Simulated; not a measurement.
**Zn_S in ZnS (F-43m), charge +1**

How does the lattice of ZnS (F-43m) respond to Zn_S at charge +1, and which states lie at the filling edge? The model is a cell of 54 host atoms with 1 S taken out and 1 Zn put in.

Method: plane-wave PAW DFT, r2SCAN; relaxation and single points of a defect supercell at fixed charge in a uniform background.

### 1. The structure

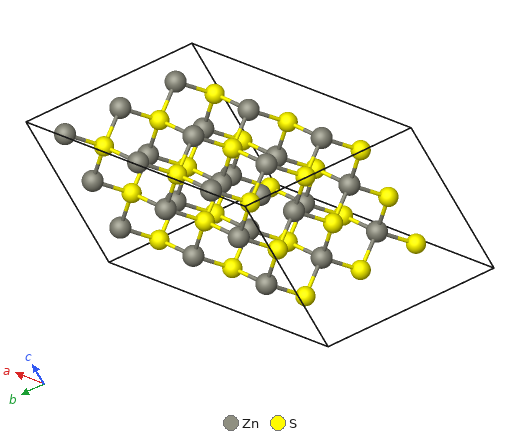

The starting structure, seen from a free direction (zinc grey, sulfur yellow).

The cell holds 54 atoms: 28 Zn and 26 S. Cell: a = 11.435 Å, b = 11.435 Å, c = 11.435 Å, α = 60.0°, β = 60.0°, γ = 60.0°. It derives from ZnS (space group F-43m). Nearest the centre at fractional (0.250, 0.583, 0.583): Zn10 at 0.00 Å, Zn35 at 2.33 Å, Zn17 at 2.33 Å, Zn29 at 2.33 Å, Zn33 at 2.33 Å, S16 at 3.81 Å, S12 at 3.81 Å, S52 at 3.81 Å. The cell carries charge +1.

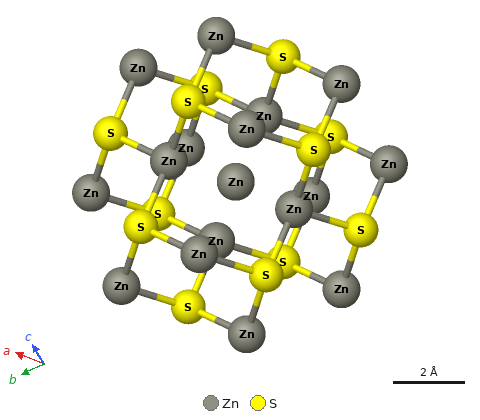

The atoms within 5 Å of the centre.

Screening for the image-charge correction: ε∞ = 6.09, ε0 = 9.21, computed on the host (DFPT, PBEsol, on the r2SCAN cell), and a cell off the functional's own equilibrium shifts the ionic part.

The cell's shortest repeat is 11.4 Å.

The run is spin-polarised, with the moment locked to 1 μB.

### 2. Geometry, r2SCAN

Each atom starts 0.05 Å or so off its site in a random direction: a symmetric start keeps its symmetry, and would miss off-centre moves and Jahn–Teller distortions. Forces are taken at one point at (¼, ¼, ¼). The cell holds 1 electron fewer than the neutral one, with a uniform background that keeps it neutral on the whole. The electron count is odd, so at least one spin is unpaired; this run locks the moment at 1 μB.

qp1_M1.relax/input.yaml

```yaml
crystal:
  lattice:
    - [0.0, 8.08548368, 8.08548368]
    - [8.08548368, 0.0, 8.08548368]
    - [8.08548368, 8.08548368, 0.0]
  atoms:
    - { symbol: Zn, position: [0.0, 0.0, 0.0] }
    - { symbol: S, position: [0.25, 0.25, 0.25] }
    - { symbol: Zn, position: [0.0, 0.0, 0.33333333] }
    - { symbol: S, position: [0.25, 0.25, 0.58333333] }
    - { symbol: Zn, position: [0.0, 0.0, 0.66666667] }
    - { symbol: S, position: [0.25, 0.25, 0.91666667] }
    - { symbol: Zn, position: [0.0, 0.33333333, 0.0] }
    - { symbol: S, position: [0.25, 0.58333333, 0.25] }
    - { symbol: Zn, position: [0.0, 0.33333333, 0.33333333] }
    - { symbol: Zn, position: [0.25, 0.58333333, 0.58333333] }
    - { symbol: Zn, position: [0.0, 0.33333333, 0.66666667] }
    - { symbol: S, position: [0.25, 0.58333333, 0.91666667] }
    - { symbol: Zn, position: [0.0, 0.66666667, 0.0] }
    - { symbol: S, position: [0.25, 0.91666667, 0.25] }
    - { symbol: Zn, position: [0.0, 0.66666667, 0.33333333] }
    - { symbol: S, position: [0.25, 0.91666667, 0.58333333] }
    - { symbol: Zn, position: [0.0, 0.66666667, 0.66666667] }
    - { symbol: S, position: [0.25, 0.91666667, 0.91666667] }
    - { symbol: Zn, position: [0.33333333, 0.0, 0.0] }
    - { symbol: S, position: [0.58333333, 0.25, 0.25] }
    - { symbol: Zn, position: [0.33333333, 0.0, 0.33333333] }
    - { symbol: S, position: [0.58333333, 0.25, 0.58333333] }
    - { symbol: Zn, position: [0.33333333, 0.0, 0.66666667] }
    - { symbol: S, position: [0.58333333, 0.25, 0.91666667] }
    - { symbol: Zn, position: [0.33333333, 0.33333333, 0.0] }
    - { symbol: S, position: [0.58333333, 0.58333333, 0.25] }
    - { symbol: Zn, position: [0.33333333, 0.33333333, 0.33333333] }
    - { symbol: S, position: [0.58333333, 0.58333333, 0.58333333] }
    - { symbol: Zn, position: [0.33333333, 0.33333333, 0.66666667] }
    - { symbol: S, position: [0.58333333, 0.58333333, 0.91666667] }
    - { symbol: Zn, position: [0.33333333, 0.66666667, 0.0] }
    - { symbol: S, position: [0.58333333, 0.91666667, 0.25] }
    - { symbol: Zn, position: [0.33333333, 0.66666667, 0.33333333] }
    - { symbol: S, position: [0.58333333, 0.91666667, 0.58333333] }
    - { symbol: Zn, position: [0.33333333, 0.66666667, 0.66666667] }
    - { symbol: S, position: [0.58333333, 0.91666667, 0.91666667] }
    - { symbol: Zn, position: [0.66666667, 0.0, 0.0] }
    - { symbol: S, position: [0.91666667, 0.25, 0.25] }
    - { symbol: Zn, position: [0.66666667, 0.0, 0.33333333] }
    - { symbol: S, position: [0.91666667, 0.25, 0.58333333] }
    - { symbol: Zn, position: [0.66666667, 0.0, 0.66666667] }
    - { symbol: S, position: [0.91666667, 0.25, 0.91666667] }
    - { symbol: Zn, position: [0.66666667, 0.33333333, 0.0] }
    - { symbol: S, position: [0.91666667, 0.58333333, 0.25] }
    - { symbol: Zn, position: [0.66666667, 0.33333333, 0.33333333] }
    - { symbol: S, position: [0.91666667, 0.58333333, 0.58333333] }
    - { symbol: Zn, position: [0.66666667, 0.33333333, 0.66666667] }
    - { symbol: S, position: [0.91666667, 0.58333333, 0.91666667] }
    - { symbol: Zn, position: [0.66666667, 0.66666667, 0.0] }
    - { symbol: S, position: [0.91666667, 0.91666667, 0.25] }
    - { symbol: Zn, position: [0.66666667, 0.66666667, 0.33333333] }
    - { symbol: S, position: [0.91666667, 0.91666667, 0.58333333] }
    - { symbol: Zn, position: [0.66666667, 0.66666667, 0.66666667] }
    - { symbol: S, position: [0.91666667, 0.91666667, 0.91666667] }
  host:
    repeats: [3, 3, 3]
    atoms:
      - { symbol: Zn, position: [0.0, 0.0, 0.0] }
      - { symbol: S, position: [0.75, 0.75, 0.75] }
total_charge: 1
basis:
  ecutwfc: 500
  xc_grid: 2
hamiltonian:
  xc: r2scan
  pseudopotentials: { kind: paw, paw: { folder: soft_1 } }
kpoints:
  mp_grid: { grid: [1, 1, 1], shift: [0.25, 0.25, 0.25] }
magnetization:
  spin_polarized: true
  initial_magnetization: 1
  spin_locking: { lock_magnetization: hard }
scf:
  occupations: { method: fixed }
  max_iter: 80
output:
  forces: true
  charged_corrections:
    epsilon: 6.09
    static_epsilon: 9.21
    defect_position: [0.25, 0.583333, 0.583333]
relax:
  f_tol: 0.02
  max_steps: 80
  random_displacement: { amplitude: 0.05, seed: 5136 }
checkpoint:
  write: "../qp1_M1.relax.run"
  compress: false
  write_wavefunctions: true
  write_every: 100000
```

Launch:

```sh
$ dft run input.yaml --threads 4 --pin off --max-ram 15073MiB --backend cpu --events-out ev --progress --plain --runs-dir out
```

Numbers of over 12 decimals in the logs are rounded to 6 here.

The log of the run:

```text
[... repeated set-up lines and file paths are left out, and long positions are rounded to six places ...]
Warning: This run holds its total moment fixed (magnetization.spin_locking.lock_magnetization: hard) and mixes its density by anderson or broyden (scf.mixing.algorithm, typed or taken by auto). [...]
Engine: dft, aarch64-unknown-linux-gnu
Pseudopotentials: kind: paw
Pseudopotential: Zn, paw, valence charge 12, recommended cutoff 500 eV (meta_gga), soft_1/Zn.paw
Pseudopotential: S, paw, valence charge 6, recommended cutoff 500 eV (meta_gga), soft_1/S.paw
Functional definition: r2SCAN
  parameter k0 = 0.174
  parameter k1 = 0.065
  parameter a1 = 4.9479
  exchange = r2scan_x(k0 = k0, k1 = k1, a1 = a1)
  correlation = r2scan_c
Crystal: 54 atoms, lattice volume = 1057.178 Å³
Basis set: ecut = 500 eV, 26813 PW (Γ), exchange–correlation on 180×180×180 points (8 copies of the dense FFT grid, shifted against one another)
Bands: 300, of which v1, the nominal top of the filled ones, is band 246 counted from 1 (245 counted from 0)
Symmetry: 1 space group operations
k-points: 1
Non-local potential: Zn, projectors of the file, l = 0: 2, l = 1: 2, l = 2: 3, l = 3: 1
Non-local potential: S, projectors of the file, l = 0: 2, l = 1: 2, l = 2: 1
PAW form: soft (Blöchl's): semilocal exchange-correlation on the pseudo side does not see the compensation charge
PAW frozen core: Zn, regenerated for the run's functional (the file was generated under x = pbe(κ = 0.804, μ = 0.219515), c = pbe(β = 0.066725))
PAW frozen core: S, regenerated for the run's functional (the file was generated under x = pbe(κ = 0.804, μ = 0.219515), c = pbe(β = 0.066725))
PAW one-centre angular grid: Zn, 590 points (default); XC on 160 Gauss nodes
PAW one-centre angular grid: S, 302 points (default); XC on 160 Gauss nodes
Initial density: superposition of atomic densities (chi_scale 0.1, normalization cell, long waves kept (reshape's long-wave potential 0.32 eV rms))
Starting moments: Σ|m| = 1 μB on 54 of 54 sites
Initial wavefunctions: pseudopotential atomic-orbital guess
Functional: x = r2scan, c = r2scan; τ floored in thin density (d = 2e-4 eV/Å³)
SCF iter   1: F=—  HF=-116724.881290 eV  |F-HF|=—  |Δ(HF+E_count)|=         —  Δρ=3.07e-2 (↑2.91e-2 ↓3.07e-2)  dr2=2.26e1  dr2_τ=9.17e-2  dr2_m=5.63e-2  M=1.000 μB ∫|m|=1.039 μB  β_m=1.20  ethr=3.10e-3  ⟨swp⟩=5.0  Hψ=2184  notcnv=0  defer=104
preconditioner: auto → Resta (q_TF=auto, 2.401 Å⁻¹)  ε∞=5.4  [insulator: Δε(μ)=0.313 eV  Ē_g=12.015 eV  n_scr=258 (ndim 8)  ℏωp=25.3 eV  f_vac=0.000  ε∞_Penn≈5.4]
spin=Collinear: Resta preconditioning applied to the charge; magnetization (m = ρ↑ − ρ↓) channel mixes plain (no charge-response kernel on spin).
SCF iter   2: F=—  HF=-116722.137596 eV  |F-HF|=—  |Δ(HF+E_count)|=    2.74e0  Δρ=1.65e-2 (↑1.65e-2 ↓1.64e-2)  dr2=8.25e0  dr2_τ=1.37e-2  dr2_m=3.78e-3  M=1.000 μB ∫|m|=1.138 μB  β_m=1.20  ethr=3.10e-3  ⟨swp⟩=2.5  Hψ=1103  notcnv=0  defer=104  κ⁻¹=1.0e0(r=1)
SCF iter   3: F=—  HF=-116721.622260 eV  |F-HF|=—  |Δ(HF+E_count)|=   5.15e-1  Δρ=6.03e-3 (↑5.84e-3 ↓6.03e-3)  dr2=1.46e0  dr2_τ=3.42e-3  dr2_m=6.22e-3  M=1.000 μB ∫|m|=1.152 μB  β_m=1.20  ethr=1.68e-3  ⟨swp⟩=3.5  Hψ=1026  notcnv=0  defer=105  κ⁻¹=2.9e-2(r=2)
SCF iter   4: F=—  HF=-116721.593207 eV  |F-HF|=—  |Δ(HF+E_count)|=   2.91e-2  Δρ=2.42e-3 (↑2.42e-3 ↓2.38e-3)  dr2=1.78e-1  dr2_τ=8.04e-4  dr2_m=8.47e-3  M=1.000 μB ∫|m|=1.117 μB  β_m=1.20  ethr=2.98e-4  ⟨swp⟩=3.0  Hψ=1024  notcnv=0  defer=105  κ⁻¹=1.2e-2(r=3)
SCF iter   5: F=—  HF=-116721.674678 eV  |F-HF|=—  |Δ(HF+E_count)|=   8.15e-2  Δρ=1.69e-3 (↑1.69e-3 ↓1.68e-3)  dr2=7.66e-2  dr2_τ=2.75e-4  dr2_m=1.54e-4  M=1.000 μB ∫|m|=1.112 μB  β_m=1.20  ethr=3.62e-5  ⟨swp⟩=2.0  Hψ=1021  notcnv=0  defer=105  κ⁻¹=1.9e-3(r=4)
SCF iter   6: F=—  HF=-116721.674432 eV  |F-HF|=—  |Δ(HF+E_count)|=   2.46e-4  Δρ=6.25e-4 (↑6.15e-4 ↓6.25e-4)  dr2=1.13e-2  dr2_τ=4.23e-5  dr2_m=7.35e-5  M=1.000 μB ∫|m|=1.116 μB  β_m=1.20  ethr=1.56e-5  ⟨swp⟩=3.0  Hψ=590  notcnv=0  defer=105  κ⁻¹=5.9e-4(r=5)
SCF iter   7: F=—  HF=-116721.671508 eV  |F-HF|=—  |Δ(HF+E_count)|=   2.92e-3  Δρ=2.83e-4 (↑2.83e-4 ↓2.80e-4)  dr2=2.73e-3  dr2_τ=1.21e-5  dr2_m=2.34e-6  M=1.000 μB ∫|m|=1.115 μB  β_m=1.20  ethr=2.30e-6  ⟨swp⟩=2.0  Hψ=797  notcnv=0  defer=105  κ⁻¹=3.7e-5(r=6)
SCF iter   8: F=—  HF=-116721.675029 eV  |F-HF|=—  |Δ(HF+E_count)|=   3.52e-3  Δρ=1.39e-4 (↑1.37e-4 ↓1.39e-4)  dr2=5.99e-4  dr2_τ=4.10e-6  dr2_m=3.56e-6  M=1.000 μB ∫|m|=1.116 μB  β_m=1.20  ethr=5.55e-7  ⟨swp⟩=2.0  Hψ=992  notcnv=0  defer=105  κ⁻¹=2.2e-5(r=7)
SCF iter   9: F=—  HF=-116721.675870 eV  |F-HF|=—  |Δ(HF+E_count)|=   8.41e-4  Δρ=1.32e-4 (↑1.29e-4 ↓1.32e-4)  dr2=4.15e-4  dr2_τ=9.21e-7  dr2_m=5.55e-7  M=1.000 μB ∫|m|=1.116 μB  β_m=1.20  ethr=1.22e-7  ⟨swp⟩=2.0  Hψ=963  notcnv=0  defer=105  κ⁻¹=2.4e-6(r=8)
SCF iter  10: F=—  HF=-116721.675742 eV  |F-HF|=—  |Δ(HF+E_count)|=   1.28e-4  Δρ=6.51e-5 (↑6.51e-5 ↓5.90e-5)  dr2=1.05e-4  dr2_τ=2.92e-7  dr2_m=5.40e-7  M=1.000 μB ∫|m|=1.115 μB  β_m=1.20  ethr=8.46e-8  ⟨swp⟩=2.0  Hψ=715  notcnv=0  defer=105  κ⁻¹=2.2e-6(r=8)
SCF iter  11: F=—  HF=-116721.675639 eV  |F-HF|=—  |Δ(HF+E_count)|=   1.02e-4  Δρ=2.03e-5 (↑2.03e-5 ↓1.94e-5)  dr2=8.90e-6  dr2_τ=3.04e-8  dr2_m=6.19e-8  M=1.000 μB ∫|m|=1.115 μB  β_m=1.20  ethr=2.14e-8  ⟨swp⟩=2.0  Hψ=919  notcnv=0  defer=105  κ⁻¹=2.2e-6(r=8)
SCF iter  12: F=-116721.675660 eV  HF=-116721.675655 eV  |F-HF|=5.40e-6  |Δ(HF+E_count)|=   1.58e-5  Δρ=1.15e-5 (↑1.03e-5 ↓1.15e-5)  dr2=2.28e-6  dr2_τ=1.06e-8  dr2_m=2.95e-8  M=1.000 μB ∫|m|=1.115 μB  ethr=1.81e-9  ⟨swp⟩=4.0  Hψ=2029  notcnv=0
SCF 1 converged in 12 iterations: F = -116721.675660 eV  dr2 = 2.28e-6
  greatest PAW one-centre occupation: 0.984 electrons in one spin orbital (limit 2), on the Zn atom at site 28 (counted from 0), in its partial waves of l = 2
relax step   1: F+E_penalty+E_count = -116721.67566047 eV  Δ(F+E_penalty+E_count) = +0.000e0 eV  max|allowed force component| = 1.505e0 eV/Å  Δτ_max = 0.0000 Å  (12 SCF iters, dr2 threshold 1.00e-5 eV, accepted)
[... the SCF cycles and remarks between the steps are left out from here to the last step ...]
relax step   2: F+E_penalty+E_count = -116722.64298884 eV  Δ(F+E_penalty+E_count) = -9.673e-1 eV  max|allowed force component| = 8.628e-1 eV/Å  Δτ_max = 0.1149 Å  (7 SCF iters, dr2 threshold 1.00e-4 eV, accepted)
relax step   3: F+E_penalty+E_count = -116723.07818818 eV  Δ(F+E_penalty+E_count) = -4.352e-1 eV  max|allowed force component| = 1.543e-1 eV/Å  Δτ_max = 0.1560 Å  (9 SCF iters, dr2 threshold 4.65e-5 eV, accepted)
[...]
SCF iter   6: F=—  HF=-116723.099486 eV  |F-HF|=—  |Δ(HF+E_count)|=   1.44e-6  Δρ=2.74e-5 (↑2.74e-5 ↓2.53e-5)  dr2=3.03e-5  dr2_τ=7.88e-8  dr2_m=4.58e-7  M=1.000 μB ∫|m|=1.103 μB  β_m=1.20  ethr=2.25e-8  ⟨swp⟩=2.5  Hψ=941  notcnv=0  defer=101  κ⁻¹=2.2e-4(r=5)
SCF iter   7: F=—  HF=-116723.100166 eV  |F-HF|=—  |Δ(HF+E_count)|=   6.79e-4  Δρ=1.07e-5 (↑1.07e-5 ↓9.81e-6)  dr2=4.46e-6  dr2_τ=2.21e-8  dr2_m=2.63e-7  M=1.000 μB ∫|m|=1.103 μB  β_m=1.20  ethr=6.16e-9  ⟨swp⟩=2.0  Hψ=932  notcnv=0  defer=101  κ⁻¹=8.1e-5(r=6)
SCF iter   8: F=—  HF=-116723.100170 eV  |F-HF|=—  |Δ(HF+E_count)|=   4.21e-6  Δρ=6.44e-6 (↑6.44e-6 ↓5.52e-6)  dr2=1.74e-6  dr2_τ=7.05e-9  dr2_m=5.18e-8  M=1.000 μB ∫|m|=1.103 μB  β_m=1.20  ethr=9.09e-10  ⟨swp⟩=2.5  Hψ=987  notcnv=0  defer=101  κ⁻¹=8.5e-6(r=7)
SCF iter   9: F=—  HF=-116723.100171 eV  |F-HF|=—  |Δ(HF+E_count)|=   1.17e-6  Δρ=3.39e-6 (↑3.39e-6 ↓3.34e-6)  dr2=4.29e-7  dr2_τ=1.49e-9  dr2_m=7.73e-9  M=1.000 μB ∫|m|=1.103 μB  β_m=1.20  ethr=3.55e-10  ⟨swp⟩=2.0  Hψ=961  notcnv=0  defer=101  κ⁻¹=3.1e-6(r=8)
SCF iter  10: F=—  HF=-116723.100171 eV  |F-HF|=—  |Δ(HF+E_count)|=   3.62e-7  Δρ=1.75e-6 (↑1.75e-6 ↓1.69e-6)  dr2=1.21e-7  dr2_τ=3.60e-10  dr2_m=4.46e-10  M=1.000 μB ∫|m|=1.103 μB  β_m=1.20  ethr=8.73e-11  ⟨swp⟩=2.5  Hψ=962  notcnv=0  defer=101  κ⁻¹=5.4e-6(r=8)
SCF iter  11: F=-116723.100171 eV  HF=-116723.100171 eV  |F-HF|=2.21e-9  |Δ(HF+E_count)|=   4.73e-8  Δρ=8.75e-7 (↑8.55e-7 ↓8.75e-7)  dr2=3.58e-8  dr2_τ=9.19e-11  dr2_m=4.03e-10  M=1.000 μB ∫|m|=1.103 μB  ethr=2.04e-11  ⟨swp⟩=4.0  Hψ=1733  notcnv=0
SCF 6 converged in 11 iterations: F = -116723.100171 eV  dr2 = 3.58e-8
relax step   6: F+E_penalty+E_count = -116723.10017134 eV  Δ(F+E_penalty+E_count) = -2.602e-3 eV  max|allowed force component| = 1.735e-2 eV/Å  Δτ_max = 0.0250 Å  (11 SCF iters, accepted)
NSCF: frozen V_eff on 1 k-points
the band table was solved once a step of the walk had ended and its energy, with any forces and stress, was formed, with the checks that follow a solve (2575 applications of the Hamiltonian). They found nothing against the state; [...]
iter 1 solved again at ethr=7.28e-12 eV; its pass at ethr=3.10e-3 eV (dr2=3.58e-8 eV) is discarded
SCF iter   1: F=—  HF=-116723.100171 eV  |F-HF|=—  |Δ(HF+E_count)|=         —  Δρ=8.74e-7 (↑8.55e-7 ↓8.74e-7)  dr2=3.57e-8  dr2_τ=9.18e-11  dr2_m=4.02e-10  M=1.000 μB ∫|m|=1.103 μB  β_m=1.20  ethr=7.28e-12  ⟨swp⟩=1.0  Hψ=1664  notcnv=0
SCF iter   2: F=-116723.100171 eV  HF=-116723.100171 eV  |F-HF|=4.12e-9  |Δ(HF+E_count)|=   1.34e-9  Δρ=6.54e-7 (↑6.41e-7 ↓6.54e-7)  dr2=2.27e-8  dr2_τ=4.51e-11  dr2_m=2.06e-11  M=1.000 μB ∫|m|=1.103 μB  ethr=7.27e-12  ⟨swp⟩=3.0  Hψ=1242  notcnv=0
SCF 7 converged in 2 iterations: F = -116723.100171 eV  dr2 = 2.27e-8
NSCF: frozen V_eff on 1 k-points
the band table was solved once a step of the walk had ended and its energy, with any forces and stress, was formed, with the checks that follow a solve (1819 applications of the Hamiltonian). They found nothing against the state; [...]
SCF converged after 2 iterations
Stability not checked: this state was not tested for a lower state beside it, because the mixer in use, unlike msr1, does not test its closes by its own steps (another_mixer; see scf.mixing.algorithm and scf.lower_state_search)
Magnetization: 1.0000 μB (246.0000 up, 245.0000 down)
Absolute magnetization: 1.1276 μB (∫|ρ↑−ρ↓|, with the PAW one-centre terms)
Spin contamination: 0.0052 ħ² per cell (⟨S²⟩ above its minimum at these occupations)
Per-site moments (μB) at R_I (Å): [(1.2540667600597422e-5, 0.957210), (0.000261139, 0.955742), (-3.861166755789272e-7, 0.953059), [... 51 left out ...]
Free energy (F): -116723.100171 eV
Harris-Foulkes:  -116723.100171 eV  (|F-HF|=4.12e-9)
Internal energy: -116723.100171 eV  (E = F + TS)
E sigma→0 (E₀):  -116723.100171 eV
Fermi energy:    7.237167 (↑ 7.237167, ↓ 5.514270) eV
--- Per-component energies (eV) ---
  E_band       = -35.522729
  E_kinetic    = 6838.322543
  E_local      = -63225.366009  (includes V_loc(G=0)·N_el)
  E_nonlocal   = 24019.792964
  E_hartree    = 24179.822032
  E_xc         = -4133.807455
  E_vxc        = -3743.621310  (∫ρ·V_xc dr)
  E_paw        = -69691.907808  (= ΣΔE_a)
  E_vpaw       = -12466.636627  (= ΣTr[D̂ρ^β])
  E_aug_tail   = 0.001970  (compensation charges beyond the density's cutoff)
  E_vtau       = 182.340685  (kinetic-family band-sum trace: ∫τ·v_τ [+ j·A + Jᵃ·Aᵃ] dr)
  E_ewald      = -34701.991201
  E_core_change = -7.967207  (= ΣΔE_core)
  E_smearing   = -0.000000  (= −TS)
  E_closure    = 0.000000  (closes the sum)
  E_deformation_potential = 11.918863  (in the stress; not in F)
  Σ components = -116723.100171   (vs F -116723.100171, Δ=0.00e0)
--- Forces (eV/Å), atoms counted from 1 ---
  atom   1  Zn    -0.00407438     0.00279845     0.00762244
  atom   2  S      0.00761485    -0.00000268    -0.00025150
  [... 7 atoms left out ...]
  atom  10  Zn    -0.00474606     0.00686791    -0.00233327
  [... 1 atom left out ...]
  atom  12  S      0.00572897     0.00767074    -0.00205229
  [... 3 atoms left out ...]
  atom  16  S     -0.00149583    -0.00129382     0.00418543
  atom  17  Zn     0.00375084    -0.00011895    -0.01452615
  [... 10 atoms left out ...]
  atom  28  S      0.00055813     0.00215101     0.00616503
  atom  29  Zn     0.00830143    -0.00767281     0.00068272
  [... 3 atoms left out ...]
  atom  33  Zn    -0.00090600     0.00495964     0.00694974
  [... 1 atom left out ...]
  atom  35  Zn    -0.00382153    -0.01733100     0.00123807
  [... 12 atoms left out ...]
  atom  48  S     -0.01026797    -0.00740624    -0.00075791
  [... 3 atoms left out ...]
  atom  52  S     -0.00644827    -0.00403277     0.00535425
  [... 2 atoms left out ...]
  max |Σ_I F_I| component: 8.18e-4 eV/Å
--- Charged-cell corrections in eV (Makov–Payne, q = +1.000 e, ε = 9.210) ---
  F (periodic)     = -116723.100171  (uncorrected; the corrections below are reported, never added to it)
  E_corr1          = +0.221642  (monopole, q²α_M/2εL)
  F Makov-Payne    = -116722.878529  (F + E_corr1; no measured alignment; for a localised charge, not one spread in a band: unchecked)
  no potential alignment in this run, which stands beside a crystal: run the host's input off dft write-host-input, and read the two finished runs by dft place-levels (neither reads a slab, a wire or a sheet, whose cell leaves a vacuum)
--- Band table (eV) ---
  k-point 0 ↑: bands = ["-8.0604", "-7.6863", "-7.5378", "-7.5310", [... 292 left out ...] "12.8433", "12.8692", "12.9416", "12.9489"]
  k-point 0 ↓: bands = ["-8.0511", "-7.6751", "-7.5288", "-7.5197", [... 292 left out ...] "12.8550", "12.8818", "12.9560", "12.9610"]
--- Relaxed structure (6 steps of the walk, 5 accepted, 0 SCFs on fresh bases) ---
  F+E_penalty+E_count = -116723.10017134 eV   max|allowed force component| = 1.735e-2 eV/Å
  atoms:
    - { symbol: Zn, position: [0.000324, -9.895356150210246e-5, -0.000221] }
    - { symbol: S, position: [0.249124, 0.248181, 0.249624] }
    [... 7 atoms left out ...]
    - { symbol: Zn, position: [0.253027, 0.591233, 0.586845] }
    [... 1 atom left out ...]
    - { symbol: S, position: [0.250520, 0.583701, 0.922317] }
    [... 3 atoms left out ...]
    - { symbol: S, position: [0.251635, 0.919065, 0.584735] }
    - { symbol: Zn, position: [-0.022797, 0.670877, 0.666893] }
    [... 10 atoms left out ...]
    - { symbol: S, position: [0.590039, 0.583487, 0.583469] }
    - { symbol: Zn, position: [0.340809, 0.303155, 0.674112] }
    [... 3 atoms left out ...]
    - { symbol: Zn, position: [0.334794, 0.672104, 0.308260] }
    [... 1 atom left out ...]
    - { symbol: Zn, position: [0.343422, 0.670227, 0.675417] }
    [... 12 atoms left out ...]
    - { symbol: S, position: [0.919839, 0.584358, 0.912853] }
    [... 3 atoms left out ...]
    - { symbol: S, position: [0.919497, 0.915760, 0.582687] }
    [... 2 atoms left out ...]
```

Wall time 7.1 min (4 threads of Arm Neoverse V2, shared host); peak memory 4.9 GiB.

(Part 1 of 2 ends here.)

[Logs are printed without paths, hosts, clocks, repeated set-up lines and the standing remarks that a program may print on its own settings, such as how far it seeks lower states.]

[Hosts, paths, dates, database ids (printed as entryN), source tags and the programs' standing remarks are cut or masked in the printed files.]

[A defect's name tells the site on which it was built; relaxed atoms can leave that site.]

[For some hosts the program warned that the k-mesh of the response run may be too coarse for force constants and the static dielectric constant; such warnings are not shown here.]
